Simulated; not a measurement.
# V_P (+2) in a 54-atom cell of BP (F-43m), part 2 of 2

Wanted: the geometry of V_P at charge +2 in BP (F-43m), and the states that it brings. We take a cell of 54 host atoms with 1 P taken out.

Plane-wave PAW DFT, r2SCAN; relaxation and single points of a defect supercell at fixed charge in a uniform background.

So far: The starting structure; Relaxing the atoms, r2SCAN.

### 2. Relaxing the atoms, r2SCAN (continued)

Level of this step: plane-wave PAW DFT, r2SCAN; relaxation of all atoms of a defect supercell at fixed charge in a uniform background; PAW set soft_1.

The steps of the relaxation:

```csv
step,energy less that of the first step (eV),largest force component (eV/Å)
1,0.0000,2.3318
2,-1.4084,0.8987
3,-1.8121,0.1339
4,-1.7928,0.2654
5,-1.8184,0.0489
6,-1.8244,0.3053
7,-1.9740,0.2218
8,-1.9719,0.1982
9,-2.0008,0.0290
10,-2.0012,0.0094
```

Relaxation steps 4, 8 were tried and not accepted.

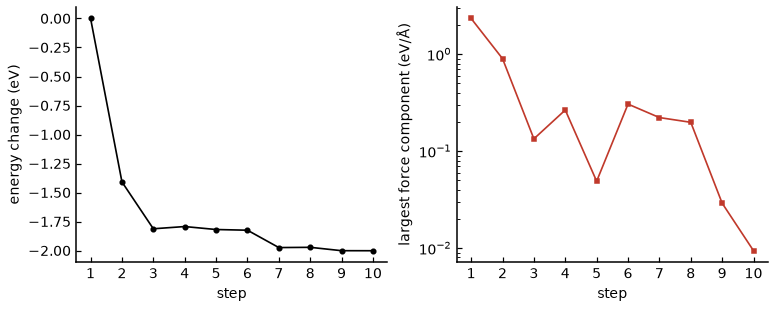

Energy and largest force along the relaxation.

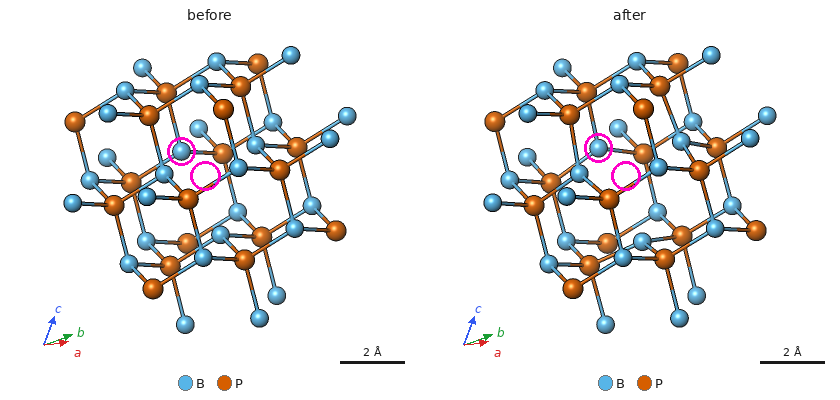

Before and after: the atoms that start within 5 Å of the centre. B16, which moves most, is ringed if it is among them. A ring with no atom in it marks the empty centre.

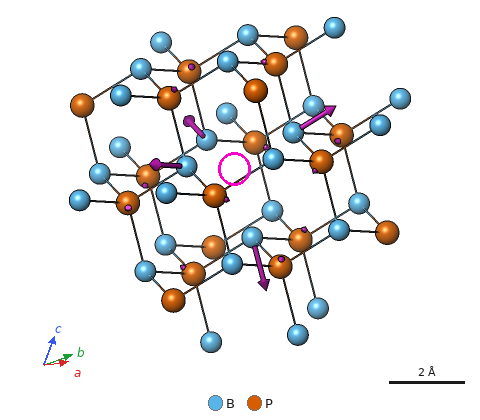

Displacements in the relaxation from the typed sites near the centre, exaggerated, the mean shift taken out; the longest in the cell stands for 0.23 Å. A ring marks the centre wherever it is empty.

The atoms that moved most (Å, from the sites as typed, ahead of the random displacement, the mean shift of all atoms taken out):

```csv
atom,dx,dy,dz,length
B16,0.136,-0.134,-0.134,0.233
B32,-0.133,-0.134,0.135,0.233
B28,-0.133,0.135,-0.134,0.232
B34,0.123,0.123,0.123,0.213
P47,-0.002,0.030,0.003,0.031
P4,0.004,-0.030,0.003,0.031
P25,0.004,0.030,-0.003,0.031
P21,0.004,-0.003,0.030,0.031
```

The largest force component ends at 0.0094 eV/Å, within the tolerance of 0.02 eV/Å. The energy fell by 2.00 eV, counted from the randomly displaced start.

Neighbours of the ideal centre at the end:

```csv
atom,distance (Å)
B34,2.143
B16,2.167
B28,2.170
B32,2.171
P11,3.148
P15,3.148
P27,3.150
P47,3.153
P51,3.153
P13,3.156
P6,3.156
P25,3.157
P21,3.157
P45,3.158
P8,3.160
P4,3.160
```

### 3. Single point

This run also reports how far each state near the gap is spread, and the spin density at the nuclei.

Contents of qp2_M1.point/input.yaml:

```yaml
crystal:
  checkpoint: "../qp2_M1.relax.run"
  host: checkpoint
total_charge: 2
basis:
  ecutwfc: 500
  xc_grid: 2
hamiltonian:
  xc: r2scan
  pseudopotentials: { kind: paw, paw: { folder: soft_1 } }
kpoints:
  mp_grid: { grid: [2, 2, 2], shift: [0.5, 0.5, 0.5] }
magnetization:
  spin_polarized: true
  initial_magnetization: 1
  spin_locking: { lock_magnetization: hard }
scf:
  occupations: { method: fixed }
  max_iter: 60
output:
  forces: true
  eigenvalues: true
  charged_corrections:
    epsilon: 9.31
    static_epsilon: 9.42
    defect_position: [0.25, 0.583333, 0.583333]
  eigenstates: { localisation: true }
  populations: true
  efg: {}
checkpoint:
  read: "../qp2_M1.relax.run"
  write: "../qp2_M1.point.run"
  compress: false
  write_wavefunctions: false
  write_every: 100000
```

Run with:

```
dft run input.yaml --threads 4 --pin off --max-ram 7536MiB --backend cpu --events-out ev --progress --plain --runs-dir out
```

Numbers of over 12 decimals in the logs are rounded to 6 here.

Log:

```text
[...]
crystal.checkpoint: the structure is that of <dir>, a `relax` run, at its step 10: its result, under r2scan at a charge of 2 e; 53 atoms read, 0 with a starting moment; crystal.structure_sha256 for this input is
[...]
Crystal: 53 atoms, lattice volume = 602.196 Å³
Basis set: ecut = 500 eV, 15353 PW (Γ), exchange–correlation on 144×144×144 points (8 copies of the dense FFT grid, shifted against one another)
Bands: 158, of which v1, the nominal top of the filled ones, is band 105 counted from 1 (104 counted from 0)
Symmetry: 1 space group operations
[...]
k-points: 4 of 8 (time reversal used)
[...]
Stability of the state it starts from, as read at its close in the collinear treatment: not read, because the mixer in use, unlike msr1, does not test its closes by its own steps (another_mixer); its run was given moments
Starting moments: Σ|m| = 1 μB on 53 of 53 sites; this step starts from the density that it was given
[...]
SCF iter   1: F=—  HF=-24004.227057 eV  |F-HF|=—  |Δ(HF+E_count)|=         —  Δρ=3.42e-7 (↑3.41e-7 ↓3.42e-7)  dr2=3.70e-9  dr2_τ=1.29e-11  dr2_m=6.81e-12  M=1.000 μB ∫|m|=1.124 μB  β_m=1.20  ethr=5.61e-12  ⟨swp⟩=3.4  Hψ=2943  notcnv=0
[...]
SCF iter   2: F=-24004.227057 eV  HF=-24004.227057 eV  |F-HF|=4.98e-10  |Δ(HF+E_count)|=  5.78e-10  Δρ=2.66e-7 (↑2.66e-7 ↓2.65e-7)  dr2=2.36e-9  dr2_τ=7.07e-12  dr2_m=9.14e-13  M=1.000 μB ∫|m|=1.124 μB  ethr=1.77e-12  ⟨swp⟩=1.6  Hψ=1396  notcnv=0
SCF 1 converged in 2 iterations: F = -24004.227057 eV  dr2 = 2.36e-9
[...]
this state was not tested for a lower state beside it, because the mixer in use, unlike msr1, does not test its closes by its own steps (another_mixer; see scf.mixing.algorithm and scf.lower_state_search)
SCF converged after 2 iterations
Magnetization: 1.0000 μB (105.0000 up, 104.0000 down)
Absolute magnetization: 1.1266 μB (∫|ρ↑−ρ↓|, with the PAW one-centre terms)
[...]
Per-site moments (μB) at R_I (Å): [(0.00537705, 0.795552), (0.000995907, 0.796273), (0.00378579, 0.793408), [... 50 left out ...]
Free energy (F): -24004.227057 eV
[...]
Internal energy: -24004.227057 eV  (E = F + TS)
E sigma→0 (E₀):  -24004.227057 eV
Fermi energy:    8.992477 (↑ 8.975907, ↓ 8.992477) eV
[...]
--- Forces (eV/Å), atoms counted from 1 ---
  atom   1  B      0.00329342    -0.00145845    -0.00213362
  atom   2  P      0.00172606    -0.00012534    -0.00249281
  [... 8 atoms left out ...]
  atom  11  P      0.00455170     0.00323321     0.00199227
  [... 1 atom left out ...]
  atom  13  P     -0.00563557     0.00102682     0.00312557
  [... 1 atom left out ...]
  atom  15  P      0.00244893     0.00170869     0.00183863
  atom  16  B      0.00142218     0.00037161     0.00595508
  [... 10 atoms left out ...]
  atom  27  P      0.00284599     0.00659574     0.00420442
  atom  28  B     -0.00108110    -0.00030576    -0.00255847
  [... 3 atoms left out ...]
  atom  32  B      0.00258791    -0.00128095    -0.00016530
  [... 1 atom left out ...]
  atom  34  B      0.00135737    -0.00553926    -0.00232985
  [... 12 atoms left out ...]
  atom  47  P      0.00275223    -0.00481844    -0.00413824
  [... 3 atoms left out ...]
  atom  51  P     -0.00060796     0.00341068    -0.00210523
  [... 2 atoms left out ...]
  max |Σ_I F_I| component: 5.17e-4 eV/Å
--- PAW observables at the nuclei: V_zz in 10²¹ V/m², potentials from the cell's mean, atoms counted from 1 ---
  [... 20 lines on atoms farther from the defect left out ...]
  atom  11  P  V_zz =    +1.755714   η = 0.4176   by run symmetry: allowed
            electrostatic potential = -1495.366622 V   contact ρ = 16083.624398 e/Å³   contact ρ_s (e/Å³): all electrons -0.048800, valence -0.041554
  [... 2 lines on atoms farther from the defect left out ...]
  atom  13  P  V_zz =    +1.737185   η = 0.3879   by run symmetry: allowed
[...]
atom  15  P  V_zz =    +1.759479   η = 0.4254   by run symmetry: allowed
[...]
atom  16  B  V_zz =    +3.172162   η = 0.0102   by run symmetry: allowed
[...]
atom  27  P  V_zz =    +1.648318   η = 0.1063   by run symmetry: allowed
[...]
atom  28  B  V_zz =    +3.187978   η = 0.0187   by run symmetry: allowed
[...]
atom  32  B  V_zz =    +3.188446   η = 0.0184   by run symmetry: allowed
[...]
atom  34  B  V_zz =    +2.978000   η = 0.0196   by run symmetry: allowed
[...]
atom  47  P  V_zz =    +1.680230   η = 0.3841   by run symmetry: allowed
[...]
atom  51  P  V_zz =    +1.675193   η = 0.3868   by run symmetry: allowed
[...]
--- Charged-cell corrections in eV (Makov–Payne, q = +2.000 e, ε = 9.310 of the electrons, 9.420 with the ions) ---
[...]
E_corr1          = +1.058016  (monopole, q²α_M/2εL)
  F Makov-Payne    = n/a  (the rows are of the electrons' constant alone; dft place-levels tells what screens the charge)
[...]
--- Band table (eV; the first three rows and the last of 8) ---
[...]
[... further k-points left out ...]
--- Löwdin populations: 53 sites ---
  site symbol       q [e]    m [muB]
     0      B      3.6439     0.0083
     1      P      4.2300     0.0003
  [... 8 atoms left out ...]
    10      P      4.2249    -0.0090
  [... 1 atom left out ...]
    12      P      4.2263    -0.0053
  [... 1 atom left out ...]
    14      P      4.2250    -0.0091
    15      B      3.3986     0.1547
  [... 10 atoms left out ...]
    26      P      4.2253    -0.0078
    27      B      3.3982     0.1631
  [... 3 atoms left out ...]
    31      B      3.3982     0.1626
  [... 1 atom left out ...]
    33      B      3.4181     0.2375
  [... 12 atoms left out ...]
    46      P      4.2259    -0.0033
  [... 3 atoms left out ...]
    50      P      4.2260    -0.0034
  [... 2 atoms left out ...]
  spilling = 0.008726 (of n_electrons = 209.000000)
```

Elapsed: 47 s, on 4 threads of Arm Neoverse V2, shared host; peak memory 2.8 GiB; 3.1 min of CPU time.

From eigenstates.tsv, first k-point; energies on the run's zero. The participation number counts the atoms that a state is spread over, of 53; bands count from 0.

```csv
spin,band,energy (eV),occupation,participation,largest share on,share
down,98,7.923,1.00,45.2,B18,0.03
down,99,8.149,1.00,47.2,B26,0.03
down,100,8.185,1.00,47.3,B1,0.03
down,101,8.277,1.00,45.0,B9,0.04
down,102,8.487,1.00,11.5,B16,0.14
down,103,8.992,1.00,45.5,B9,0.04
down,104,9.045,0.00,45.1,B9,0.04
down,105,10.877,0.00,7.8,B34,0.33
down,106,11.192,0.00,15.5,B16,0.22
down,107,11.201,0.00,15.9,B28,0.17
down,108,11.531,0.00,37.2,B16,0.10
up,99,7.975,1.00,11.0,B28,0.15
up,100,8.132,1.00,46.9,B26,0.04
up,101,8.143,1.00,46.9,B1,0.03
up,102,8.252,1.00,43.3,B9,0.04
up,103,8.959,1.00,44.7,B9,0.04
up,104,8.976,1.00,44.6,B9,0.04
up,105,10.396,0.00,6.5,B34,0.37
up,106,10.895,0.00,8.8,B28,0.23
up,107,10.899,0.00,8.8,B16,0.30
up,108,11.468,0.00,49.1,B28,0.04
up,109,11.473,0.00,50.1,B16,0.04
```

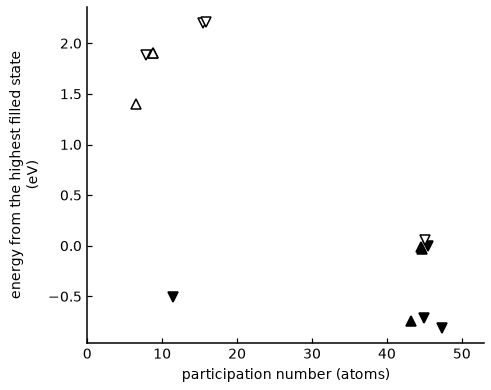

States next to the filling edge at the first k-point: energy against spread. Filled marks are occupied, open marks empty; triangles up and down are the spins.

Under r2SCAN at the first k-point of a 2×2×2 shifted mesh, the highest filled state is spin down, spread over 45 of 53 atoms, and the lowest empty one, 0.05 eV above it, is spin down, spread over 45 of 53 atoms.

Löwdin populations of the atoms near the centre, and their excess over far atoms of the same element, which can also hold differences between inequivalent host sites (the log counts sites from 0):

```csv
atom,distance from the centre (Å),electrons,excess
B34,2.14,3.418,-0.204
B16,2.17,3.399,-0.223
B28,2.17,3.398,-0.224
B32,2.17,3.398,-0.224
P11,3.15,4.225,-0.006
P15,3.15,4.225,-0.006
P27,3.15,4.225,-0.005
P47,3.15,4.226,-0.005
```

The largest moments in the atoms' spheres: B34 0.08, B28 0.05, B32 0.05, B16 0.05, B9 0.01, B52 0.01 μB.

Isotropic hyperfine couplings from the contact spin densities (Fermi contact term with core polarisation, no dipolar part), the largest:

```csv
atom,isotope,distance from the centre (Å),contact spin density (e/Å³),A (MHz)
B34,11B,2.14,0.188,40.1
B28,11B,2.17,0.177,37.7
B32,11B,2.17,0.176,37.5
B16,11B,2.17,0.163,34.6
P27,31P,3.15,-0.0515,-13.8
B30,11B,4.86,0.0649,13.8
B22,11B,4.86,0.0649,13.8
B52,11B,4.87,0.0646,13.7
P11,31P,3.15,-0.0488,-13.1
P15,31P,3.15,-0.0487,-13.1
```

### 4. Results

```yaml
charge: +2
total_moment: 1.00 μB, locked in the input
energy_gained_in_the_first_finished_relaxation_of_this_state_as_set_up: 2.00 eV, from the randomly displaced start
largest_displacement_from_the_ideal_sites: 0.23 Å
atoms_nearest_to_the_centre: B 2.14, B 2.17, B 2.17, B 2.17, P 3.15, P 3.15, P 3.15, P 3.15, P 3.15, P 3.16, P 3.16, P 3.16, P 3.16, P 3.16 Å
highest_filled_state_at_the_first_k_point: spin down, spread over 45 of 53 atoms
lowest_empty_state_at_the_first_k_point: 0.05 eV above it, spin down, spread over 45 of 53 atoms
```

**Reading.** At charge +2 the cell relaxes by 2.00 eV from its start (a figure that depends in part on that start) in its first finished relaxation; after the last one (r2SCAN) atoms stand up to 0.23 Å from the ideal sites; at the first k-point the highest filled state is spread over 45 of 53 atoms and the lowest empty one lies 0.05 eV above it. The energy fell by 2.001 eV from the randomly displaced start; against the sites as typed, B16 ends farthest off, by 0.23 Å, once the mean shift is taken out. Under r2SCAN the spin or a carrier reads as spread out; as far as it is, those hyperfine couplings shrink as the cell grows and aren't those of a centre alone. Keep in mind: r2SCAN makes the gap too small and tends to spread out bound carriers.

[Logs are printed without paths, hosts, clocks, repeated set-up lines and the standing remarks that a program may print on its own settings, such as how far it seeks lower states.]

[Hosts, paths, dates, database ids (printed as entryN), source tags and the programs' standing remarks are cut or masked in the printed files.]

[A defect's name tells the site on which it was built; relaxed atoms can leave that site.]

[For some hosts the program warned that the k-mesh of the response run may be too coarse for force constants and the static dielectric constant; such warnings are not shown here.]
